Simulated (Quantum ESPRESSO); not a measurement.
# Phonons of CsBr

CsBr, cubic, space group Pm3̄m (No. 221), a = 4.387 Å. The phonons were computed with PBE in Quantum ESPRESSO from force constants that density-functional perturbation theory gave on 4 × 4 × 4 wavevectors (a plane-wave cutoff of 748 eV and 8 × 8 × 8 k-points), at the computed lattice constants. The density of states is smoothed a little.

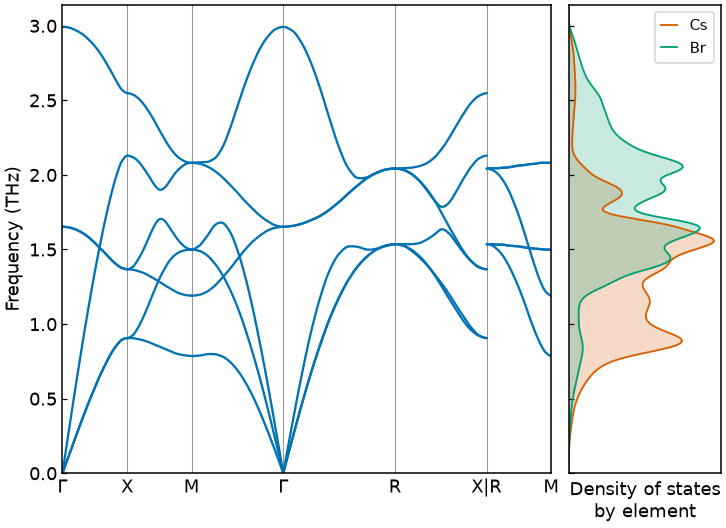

**Which of the acoustic branches coincide along a line from Γ?** Along Γ–X, for example, the two lowest branches coincide: they are the transverse acoustic pair, which reaches 0.91 THz at X.

**What is the highest frequency on the path, in THz and in cm⁻¹?** 2.99 THz, which is 99.8 cm⁻¹.

**How many atoms does the primitive cell hold, judging by the number of branches?** Two: there are 6 branches, three for each atom.

**What do the slopes of the acoustic branches at Γ tell?** The slopes of the acoustic branches next to Γ give speeds of sound towards X of 1.0 km/s for the two transverse waves and 2.5 km/s for the longitudinal one.

In the lowest 30 % of the frequency range Cs has 80 % of the density of states, in the highest quarter Br has 82 %.

Measured cost of this study's runs, whether or not they are used above (PBE, CsBr, 2 atoms, k-mesh 8×8×8, cutoff 55 Ry), on shared hosts:

| program | run | q-mesh | hardware | wall time |
| --- | --- | --- | --- | --- |
| Quantum ESPRESSO's pw.x | SCF | – | 4 MPI ranks of Arm Neoverse V2 | 7.3 s |
| Quantum ESPRESSO's ph.x | phonons by linear response | 4×4×4 | 4 MPI ranks of Arm Neoverse V2 | 34 min |
| Quantum ESPRESSO's matdyn.x | phonon dispersion | 4×4×4 | 1 thread of Arm Neoverse V2 | 0.52 s |

Each time is that of one step. Some steps read the files of earlier runs, which need not all be listed here.

[This study's Quantum ESPRESSO runs used version 7.5.]
